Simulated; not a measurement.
The calculation's input:

```
crystal:
  lattice:
    - [0.0, 2.259, 2.23641]
    - [2.259, 0.0, 2.23641]
    - [2.259, 2.259, 0.0]
  atoms:
    - { symbol: Hf, position: [0.0, 0.0, 0.0] }
    - { symbol: "N", position: [0.5, 0.5, 0.5] }
kpoints:
  mp_grid: { grid: [10, 10, 10] }
scf:
  occupations: { method: fermi_dirac, width: 0.01 }
hamiltonian:
  xc: pbesol
  pseudopotentials: { kind: paw }
output:
  forces: true
  stress: true
  eigenvalues: true
  efg: { contact_densities: true }
  write_density: true
  write_potential: true
  elf: true
  volumetric_format: npy
```

Run with:

```sh
dft run input.yaml --threads 1 --pin off --max-ram 3072MiB --backend cpu --events-out ev --progress --plain --runs-dir out
```

Below, planes, directions and counts refer to the conventional cell (a = 3.19 Å, b = 3.19 Å, c = 4.47 Å, α = 90.00°, β = 90.00°, γ = 90.00°).

Space group I4/mmm; changed on purpose from its base cell (zz strain of -1 %, PAW files); computed without spin polarisation.

Method: DFT, PBEsol, PAW with the program's default frozen-core files, scalar-relativistic.

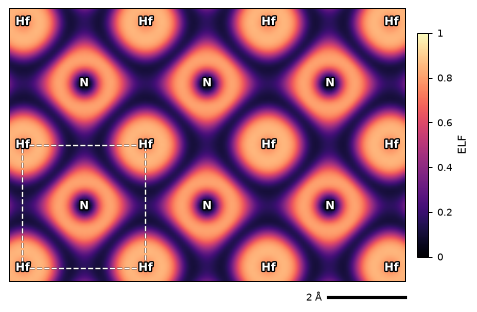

HfN. Electron localisation function on the (001) plane of the conventional cell.

In a PAW calculation such maps are meaningful between the atoms, not at the nuclei.

What do the fields say about this system?

Answer. The plane passes through Hf and N nuclei.
Hf–N (2.26 Å): the ELF peaks at about 0.80 in the valence shell of N, 0.6 Å from its nucleus, and drops to about 0.15 between the two atoms; no shared electron pair shows on this line.
Hf–Hf (3.19 Å): the ELF is about 0.15 at the midpoint (no shared electron pair shows on this line).
The features right at Hf lie inside the PAW spheres, where the map follows smoothed inner orbitals and isn't to be read closely.

Time and hardware: the run behind this (2 atoms in its input) took 4.6 s (wall time) on one thread of Intel Xeon Platinum 8488C (Sapphire Rapids), with a peak memory of 0.46 GiB. The host was shared, so the time is rough. The program was a development build.
